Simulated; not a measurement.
**MgH2 (P4_2/mnm): V_Mg-V_H, q = −1**

Aim: the structure, spin and electronic states of V_Mg-V_H in MgH2 (P4_2/mnm) with charge −1. The model is a cell of 72 host atoms with 1 Mg and 1 H taken out.

Program: an electronic-structure code. Level of theory: plane-wave PAW DFT, PBEsol; relaxation and single points of a defect supercell at fixed charge in a uniform background. Results are calculated unless marked as measured.

**1. Starting point**

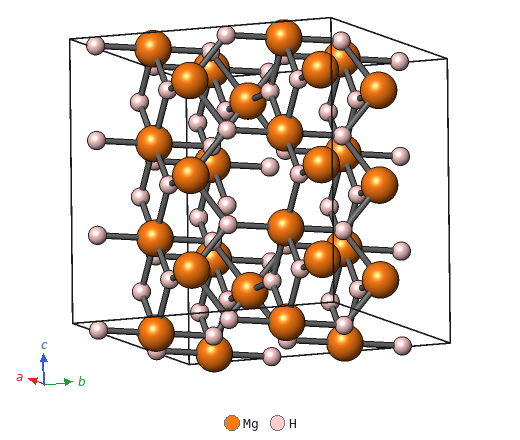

The cell as given, slightly off an axis (magnesium orange, hydrogen pink). Some periodic images of atoms are drawn too.

The cell holds 70 atoms: 23 Mg and 47 H. Its edges and angles: a = 8.954 Å, b = 8.954 Å, c = 9.023 Å, α = 90.0°, β = 90.0°, γ = 90.0°. It derives from MgH2 (space group P4_2/mnm). Nearest the centre at fractional (0.576, 0.576, 0.667): H28 at 2.17 Å, H48 at 2.17 Å, H54 at 2.17 Å, H34 at 2.17 Å, Mg61 at 2.67 Å, Mg67 at 2.67 Å, H15 at 2.89 Å, H65 at 3.16 Å. The cell carries charge −1.

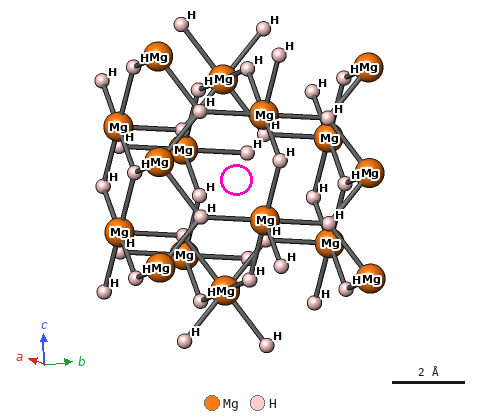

The atoms within 5 Å of the centre. A ring marks the centre wherever it is empty.

Coordinates:

```xyz
70
Lattice="8.9544 0.0000 0.0000 0.0000 8.9544 0.0000 0.0000 0.0000 9.0232" Properties=species:S:1:pos:R:3 pbc="T T T"
Mg    2.2386    2.2386    1.5039
Mg    0.0000    0.0000    0.0000
H     3.1141    3.1141    0.0000
H     3.6017    0.8755    1.5039
H     1.3631    1.3631    0.0000
H     0.8755    3.6017    1.5039
Mg    2.2386    2.2386    4.5116
Mg    0.0000    0.0000    3.0077
H     3.1141    3.1141    3.0077
H     3.6017    0.8755    4.5116
H     1.3631    1.3631    3.0077
H     0.8755    3.6017    4.5116
Mg    2.2386    2.2386    7.5194
Mg    0.0000    0.0000    6.0155
H     3.1141    3.1141    6.0155
H     3.6017    0.8755    7.5194
H     1.3631    1.3631    6.0155
H     0.8755    3.6017    7.5194
Mg    2.2386    6.7158    1.5039
Mg    0.0000    4.4772    0.0000
H     3.1141    7.5913    0.0000
H     3.6017    5.3527    1.5039
H     1.3631    5.8403    0.0000
H     0.8755    8.0789    1.5039
Mg    2.2386    6.7158    4.5116
Mg    0.0000    4.4772    3.0077
H     3.1141    7.5913    3.0077
H     3.6017    5.3527    4.5116
H     1.3631    5.8403    3.0077
H     0.8755    8.0789    4.5116
Mg    2.2386    6.7158    7.5194
Mg    0.0000    4.4772    6.0155
H     3.1141    7.5913    6.0155
H     3.6017    5.3527    7.5194
H     1.3631    5.8403    6.0155
H     0.8755    8.0789    7.5194
Mg    6.7158    2.2386    1.5039
Mg    4.4772    0.0000    0.0000
H     7.5913    3.1141    0.0000
H     8.0789    0.8755    1.5039
H     5.8403    1.3631    0.0000
H     5.3527    3.6017    1.5039
Mg    6.7158    2.2386    4.5116
Mg    4.4772    0.0000    3.0077
H     7.5913    3.1141    3.0077
H     8.0789    0.8755    4.5116
H     5.8403    1.3631    3.0077
H     5.3527    3.6017    4.5116
Mg    6.7158    2.2386    7.5194
Mg    4.4772    0.0000    6.0155
H     7.5913    3.1141    6.0155
H     8.0789    0.8755    7.5194
H     5.8403    1.3631    6.0155
H     5.3527    3.6017    7.5194
Mg    6.7158    6.7158    1.5039
Mg    4.4772    4.4772    0.0000
H     7.5913    7.5913    0.0000
H     8.0789    5.3527    1.5039
H     5.8403    5.8403    0.0000
H     5.3527    8.0789    1.5039
Mg    6.7158    6.7158    4.5116
Mg    4.4772    4.4772    3.0077
H     7.5913    7.5913    3.0077
H     8.0789    5.3527    4.5116
H     5.8403    5.8403    3.0077
H     5.3527    8.0789    4.5116
Mg    6.7158    6.7158    7.5194
H     7.5913    7.5913    6.0155
H     8.0789    5.3527    7.5194
H     5.3527    8.0789    7.5194
```

The host's dielectric constants go in as inputs: (4.16, 4.16, 4.21) for the electrons alone, (11.89, 11.89, 8.50) with the ions, from a response run on this crystal (DFPT, PBEsol) at that run's own cell.

The cell's shortest repeat is 9.0 Å.

**2. Relaxation, PBEsol**

Random displacements of about 0.05 Å break the site symmetry at the start, so that the relaxation can reach a distorted minimum if there is one. Forces are taken at one point at (¼, ¼, ¼). The cell holds 1 electron more than the neutral one, with a uniform background that keeps it neutral on the whole.

Input file qm1.relax/input.yaml:

```yaml
crystal:
  lattice:
    - [4.47718515, 0.0, 0.0]
    - [0.0, 4.47718515, 0.0]
    - [0.0, 0.0, 3.0077407]
  atoms:
    - { symbol: Mg, position: [0.5, 0.5, 0.5] }
    - { symbol: Mg, position: [0.0, 0.0, 0.0] }
    - { symbol: H, position: [0.69554375, 0.69554375, 0.0] }
    - { symbol: H, position: [0.80445625, 0.19554375, 0.5] }
    - { symbol: H, position: [0.30445625, 0.30445625, 0.0] }
    - { symbol: H, position: [0.19554375, 0.80445625, 0.5] }
  supercell: [2, 2, 3]
  defects: [{ vacancy: 67 }, { vacancy: 70 }]
total_charge: -1
basis:
  ecutwfc: 420
  xc_grid: 2
hamiltonian:
  xc: pbesol
kpoints:
  mp_grid: { grid: [1, 1, 1], shift: [0.25, 0.25, 0.25] }
scf:
  occupations: { method: fixed }
  max_iter: 60
output:
  forces: true
  charged_corrections:
    epsilon: [4.16, 4.16, 4.21]
    static_epsilon: [11.89, 11.89, 8.5]
    defect_position: [0.576114, 0.576114, 0.666667]
relax:
  f_tol: 0.02
  max_steps: 80
  random_displacement: { amplitude: 0.05, seed: 6936 }
checkpoint:
  write: "../qm1.relax.run"
  compress: false
  write_wavefunctions: true
  write_every: 100000
```

Launch:

```bash
> dft run input.yaml --threads 4 --pin off --max-ram 7536MiB --backend cpu --events-out ev --progress --plain --runs-dir out
```

Numbers of over 12 decimals in the logs are rounded to 6 here.

The program printed:

```text
[... repeated set-up lines and file paths are left out, and long positions are rounded to six places ...]
Engine: dft, aarch64-unknown-linux-gnu
Pseudopotentials: kind: paw
Pseudopotential: Mg, paw, valence charge 10, recommended cutoff 420 eV (normal), Mg.paw
Pseudopotential: H, paw, valence charge 1, recommended cutoff 420 eV (normal), H.paw
Functional definition: PBEsol
  exchange = pbesol_x
  correlation = pbesol_c
Crystal: 70 atoms, lattice volume = 723.489 Å³
Basis set: ecut = 420 eV, 14111 PW (Γ), exchange–correlation on 120×120×128 points (8 copies of the dense FFT grid, shifted against one another)
Bands: 209, of which v1, the nominal top of the filled ones, is band 139 counted from 1 (138 counted from 0)
Symmetry: 1 space group operations
k-points: 1
Non-local potential: Mg, projectors of the file, l = 0: 3, l = 1: 2, l = 2: 1
Non-local potential: H, projectors of the file, l = 0: 2, l = 1: 1
PAW form: soft (Blöchl's): semilocal exchange-correlation on the pseudo side does not see the compensation charge
PAW frozen core: Mg, regenerated for the run's functional, and the local potential with it (the file was generated under x = pbe(κ = 0.804, μ = 0.219515), c = pbe(β = 0.066725))
PAW one-centre angular grid: Mg, 110 points (default); XC on 64 Gauss nodes
PAW one-centre angular grid: H, 110 points (default); XC on 64 Gauss nodes
Initial density: superposition of atomic densities (neutral atoms scaled as one to the charged cell's electrons: chi_scale 0, normalization atom), corrected by the library's trained network
Initial wavefunctions: pseudopotential atomic-orbital guess
Functional: x = pbesol(κ = 0.804, μ = 0.123457), c = pbesol(β = 0.046)
SCF iter   1: F=—  HF=-44718.015863 eV  |F-HF|=—  |Δ(HF+E_count)|=         —  Δρ=1.18e-2  dr2=6.83e-1  ethr=1.77e-3  ⟨swp⟩=5.0  Hψ=591  notcnv=0  defer=68
preconditioner: auto → Resta (q_TF=auto, 2.326 Å⁻¹)  ε∞=2.6  [insulator: Δε(μ)=2.023 eV  Ē_g=10.531 eV  n_scr=170 (ndim 8)  ℏωp=13.4 eV  f_vac=0.009  ε∞_Penn≈2.6]
SCF iter   2: F=—  HF=-44717.764823 eV  |F-HF|=—  |Δ(HF+E_count)|=   2.51e-1  Δρ=5.30e-3  dr2=1.65e-1  ethr=2.46e-4  ⟨swp⟩=3.0  Hψ=335  notcnv=0  defer=68
SCF iter   3: F=—  HF=-44717.709688 eV  |F-HF|=—  |Δ(HF+E_count)|=   5.51e-2  Δρ=7.35e-4  dr2=5.48e-3  ethr=5.95e-5  ⟨swp⟩=4.0  Hψ=263  notcnv=0  defer=68
SCF iter   4: F=—  HF=-44717.709391 eV  |F-HF|=—  |Δ(HF+E_count)|=   2.97e-4  Δρ=1.61e-4  dr2=1.78e-4  ethr=1.97e-6  ⟨swp⟩=2.0  Hψ=258  notcnv=0  defer=68
iter 5 did not close the SCF: its close was put off for the readings that it lacked (scf_convergence_deferred on its scf_iter line)
SCF iter   5: F=-44717.709471 eV  HF=-44717.709468 eV  |F-HF|=2.55e-6  |Δ(HF+E_count)|=   7.67e-5  Δρ=2.08e-5  dr2=3.43e-6  ethr=6.40e-8  ⟨swp⟩=2.0  Hψ=191  notcnv=0  defer=68
SCF iter   6: F=-44717.709471 eV  HF=-44717.709471 eV  |F-HF|=1.99e-8  |Δ(HF+E_count)|=   3.22e-6  Δρ=4.70e-6  dr2=2.22e-7  ethr=1.23e-9  ⟨swp⟩=2.0  Hψ=552  notcnv=0
SCF 1 converged in 6 iterations: F = -44717.709471 eV  dr2 = 2.22e-7
  greatest PAW one-centre occupation: 1.000 electrons in one spin orbital (limit 2), on the Mg atom at site 36 (counted from 0), in its partial waves of l = 0
relax step   1: F+E_penalty+E_count = -44717.70947134 eV  Δ(F+E_penalty+E_count) = +0.000e0 eV  max|allowed force component| = 1.350e0 eV/Å  Δτ_max = 0.0000 Å  (6 SCF iters, dr2 threshold 1.00e-5 eV, accepted)
[... the SCF cycles and remarks between the steps are left out from here to the last step ...]
relax step   2: F+E_penalty+E_count = -44718.90076521 eV  Δ(F+E_penalty+E_count) = -1.191e0 eV  max|allowed force component| = 4.100e-1 eV/Å  Δτ_max = 0.1947 Å  (5 SCF iters, dr2 threshold 1.00e-4 eV, accepted)
relax step   3: F+E_penalty+E_count = -44719.03359630 eV  Δ(F+E_penalty+E_count) = -1.328e-1 eV  max|allowed force component| = 6.865e-2 eV/Å  Δτ_max = 0.1412 Å  (5 SCF iters, dr2 threshold 1.05e-5 eV, accepted)
SCF iter   1: F=—  HF=-44719.073644 eV  |F-HF|=—  |Δ(HF+E_count)|=         —  Δρ=3.18e-3  dr2=5.72e-2  ethr=1.84e-4  ⟨swp⟩=5.0  Hψ=342  notcnv=0  defer=68
SCF iter   2: F=—  HF=-44719.062344 eV  |F-HF|=—  |Δ(HF+E_count)|=   1.13e-2  Δρ=1.68e-3  dr2=1.65e-2  ethr=2.06e-5  ⟨swp⟩=2.0  Hψ=219  notcnv=0  defer=68
SCF iter   3: F=—  HF=-44719.058028 eV  |F-HF|=—  |Δ(HF+E_count)|=   4.32e-3  Δρ=9.57e-5  dr2=6.18e-5  ethr=5.95e-6  ⟨swp⟩=2.0  Hψ=193  notcnv=0  defer=68
SCF iter   4: F=—  HF=-44719.058237 eV  |F-HF|=—  |Δ(HF+E_count)|=   2.09e-4  Δρ=2.33e-5  dr2=3.37e-6  ethr=2.22e-8  ⟨swp⟩=2.0  Hψ=260  notcnv=0  defer=65
SCF iter   5: F=—  HF=-44719.058238 eV  |F-HF|=—  |Δ(HF+E_count)|=   1.66e-6  Δρ=4.48e-6  dr2=1.08e-7  ethr=1.21e-9  ⟨swp⟩=2.0  Hψ=281  notcnv=0  defer=65
SCF iter   6: F=-44719.058238 eV  HF=-44719.058238 eV  |F-HF|=1.76e-8  |Δ(HF+E_count)|=   3.15e-8  Δρ=1.39e-6  dr2=1.54e-8  ethr=3.60e-11  ⟨swp⟩=4.0  Hψ=522  notcnv=0
SCF 4 converged in 6 iterations: F = -44719.058238 eV  dr2 = 1.54e-8
relax step   4: F+E_penalty+E_count = -44719.05823832 eV  Δ(F+E_penalty+E_count) = -2.464e-2 eV  max|allowed force component| = 1.012e-2 eV/Å  Δτ_max = 0.0637 Å  (6 SCF iters, accepted)
NSCF: frozen V_eff on 1 k-points
the band table was solved once a step of the walk had ended and its energy, with any forces and stress, was formed, with the checks that follow a solve (1045 applications of the Hamiltonian). They found nothing against the state; [...]
SCF converged after 6 iterations
Free energy (F): -44719.058238 eV
Harris-Foulkes:  -44719.058238 eV  (|F-HF|=1.76e-8)
Internal energy: -44719.058238 eV  (E = F + TS)
E sigma→0 (E₀):  -44719.058238 eV
Fermi energy:    1.880244 eV
--- Per-component energies (eV) ---
  E_band       = -8665.281519
  E_kinetic    = 2398.179194
  E_local      = -40423.168780  (includes V_loc(G=0)·N_el)
  E_nonlocal   = 2270.331834
  E_hartree    = 14568.416122
  E_xc         = -1089.321015
  E_vxc        = -1415.835711  (∫ρ·V_xc dr)
  E_paw        = -6484.193660  (= ΣΔE_a)
  E_vpaw       = -631.557963  (= ΣTr[D̂ρ^β])
  E_aug_tail   = -0.058542  (compensation charges beyond the density's cutoff)
  E_ewald      = -15960.597223
  E_core_change = 1.353832  (= ΣΔE_core)
  E_smearing   = -0.000000  (= −TS)
  E_closure    = 0.000000  (closes the sum)
  E_deformation_potential = -9.761151  (in the stress; not in F)
  Σ components = -44719.058238   (vs F -44719.058238, Δ=0.00e0)
--- Forces (eV/Å), atoms counted from 1 ---
  atom   1  Mg    -0.00365083    -0.00396677     0.00081671
  atom   2  Mg    -0.00529113    -0.00491375     0.00108553
  [... 12 atoms left out ...]
  atom  15  H      0.00002756    -0.00091074     0.00111716
  [... 12 atoms left out ...]
  atom  28  H     -0.00044488    -0.00669463    -0.00113899
  [... 5 atoms left out ...]
  atom  34  H      0.00042817    -0.00746936     0.00058059
  [... 13 atoms left out ...]
  atom  48  H     -0.00743498     0.00113876     0.00088366
  [... 5 atoms left out ...]
  atom  54  H     -0.00484289     0.00440190    -0.00035969
  [... 4 atoms left out ...]
  atom  59  H     -0.00373156    -0.00367243     0.00519842
  [... 1 atom left out ...]
  atom  61  Mg     0.00864959     0.00895087    -0.00610684
  atom  62  Mg    -0.00132852    -0.00160719     0.00626998
  [... 2 atoms left out ...]
  atom  65  H     -0.00358201    -0.00112089    -0.00654630
  [... 1 atom left out ...]
  atom  67  Mg     0.00811483     0.00774723     0.00745819
  [... 3 atoms left out ...]
  max |Σ_I F_I| component: 7.06e-5 eV/Å
--- Charged-cell corrections in eV (Makov–Payne, q = -1.000 e, ε = [11.890, 11.890, 8.500]) ---
  F (periodic)     = -44719.058238  (uncorrected; the corrections below are reported, never added to it)
  E_corr1          = +0.211756  (monopole, q²α_M/2ε̄L, of the cell on which ε is isotropic)
  F Makov-Payne    = -44718.846483  (F + E_corr1; no measured alignment; for a localised charge, not one spread in a band: unchecked)
  no potential alignment in this run, which stands beside a crystal: run the host's input off dft write-host-input, and read the two finished runs by dft place-levels (neither reads a slab, a wire or a sheet, whose cell leaves a vacuum)
--- Band table (eV) ---
  k-point 0: bands = ["-72.1511", "-72.1485", "-71.7712", "-71.7328", [... 201 left out ...] "12.5546", "12.6220", "12.6245", "12.7263"]
--- Relaxed structure (4 steps of the walk, 4 accepted, 0 SCFs on fresh bases) ---
  F+E_penalty+E_count = -44719.05823832 eV   max|allowed force component| = 1.012e-2 eV/Å
  atoms:
    - { symbol: Mg, position: [0.252836, 0.253262, 0.167673] }
    - { symbol: Mg, position: [0.005631, 0.005817, 0.001204] }
    [... 12 atoms left out ...]
    - { symbol: H, position: [0.348447, 0.349369, 0.667646] }
    [... 12 atoms left out ...]
    - { symbol: H, position: [0.404109, 0.611535, 0.488681] }
    [... 5 atoms left out ...]
    - { symbol: H, position: [0.404520, 0.611848, 0.846046] }
    [... 13 atoms left out ...]
    - { symbol: H, position: [0.610657, 0.403444, 0.488454] }
    [... 5 atoms left out ...]
    - { symbol: H, position: [0.610467, 0.403438, 0.846121] }
    [... 4 atoms left out ...]
    - { symbol: H, position: [0.657612, 0.657359, 0.002462] }
    [... 1 atom left out ...]
    - { symbol: Mg, position: [0.759817, 0.760219, 0.486058] }
    - { symbol: Mg, position: [0.502069, 0.502308, 0.344129] }
    [... 2 atoms left out ...]
    - { symbol: H, position: [0.657577, 0.657233, 0.332654] }
    [... 1 atom left out ...]
    - { symbol: Mg, position: [0.760066, 0.760394, 0.849496] }
    [... 3 atoms left out ...]
```

The job ended after 21 s (4 threads of Arm Neoverse V1, shared host; peak memory 1.1 GiB).

The steps of the relaxation:

| step | energy less that of the first step (eV) | largest force component (eV/Å) |
| --- | --- | --- |
| 1 | 0.0000 | 1.3500 |
| 2 | -1.1913 | 0.4100 |
| 3 | -1.3241 | 0.0687 |
| 4 | -1.3488 | 0.0101 |

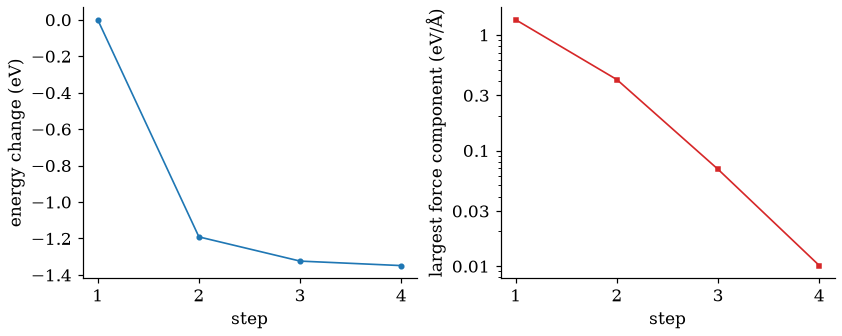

Energy and largest force along the relaxation.

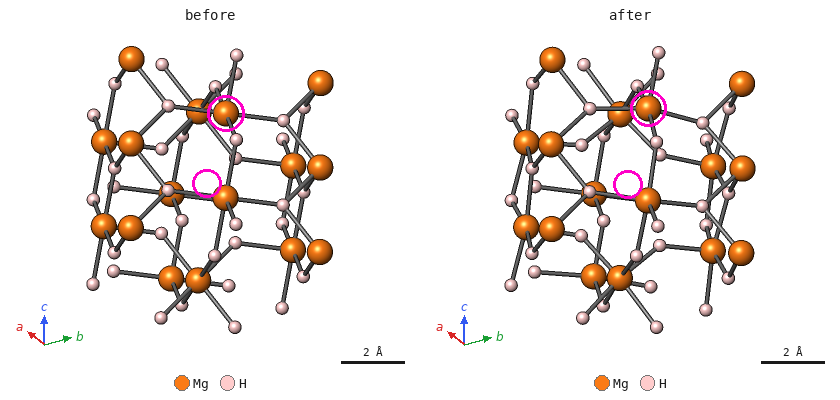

Before and after: the atoms that start within 5 Å of the centre. Mg67, which moves most, is ringed if it is among them. A ring with no atom in it marks the empty centre.

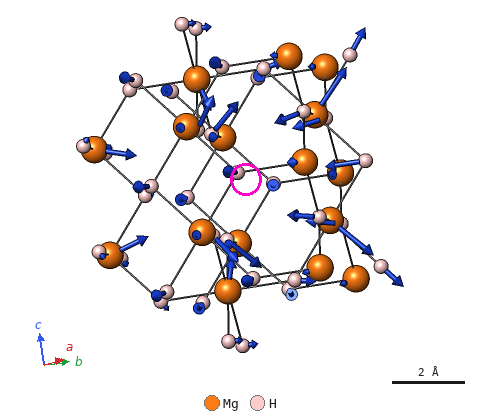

Displacements in the relaxation from the typed sites near the centre, exaggerated, the mean shift taken out; the longest in the cell stands for 0.19 Å. A ring marks the centre wherever it is empty.

The atoms that moved most (Å, from the sites as typed, ahead of the random displacement, the mean shift of all atoms taken out):

| atom | dx | dy | dz | length |
| --- | --- | --- | --- | --- |
| Mg67 | 0.089 | 0.090 | 0.137 | 0.187 |
| Mg61 | 0.087 | 0.088 | -0.135 | 0.183 |
| H28 | 0.016 | 0.120 | -0.111 | 0.164 |
| H34 | 0.020 | 0.123 | 0.106 | 0.164 |
| H48 | 0.115 | 0.008 | -0.113 | 0.161 |
| H54 | 0.113 | 0.008 | 0.107 | 0.156 |
| H68 | -0.103 | -0.101 | 0.001 | 0.144 |
| Mg13 | 0.088 | 0.089 | -0.039 | 0.131 |

The largest force component ends at 0.0101 eV/Å, within the tolerance of 0.02 eV/Å. The energy fell by 1.35 eV, counted from the randomly displaced start.

The atoms nearest to the centre after the run:

| atom | distance (Å) |
| --- | --- |
| H28 | 2.248 |
| H48 | 2.252 |
| H34 | 2.255 |
| H54 | 2.260 |
| Mg61 | 2.842 |
| Mg67 | 2.856 |
| H15 | 2.877 |
| Mg62 | 3.057 |
| Mg56 | 3.069 |

(Part 1 of 2 ends here.)

[Logs are printed without paths, hosts, clocks, repeated set-up lines and the standing remarks that a program may print on its own settings, such as how far it seeks lower states.]

[Hosts, paths, dates, database ids (printed as entryN), source tags and the programs' standing remarks are cut or masked in the printed files.]

[A defect's name tells the site on which it was built; relaxed atoms can leave that site.]

[For some hosts the program warned that the k-mesh of the response run may be too coarse for force constants and the static dielectric constant; such warnings are not shown here.]
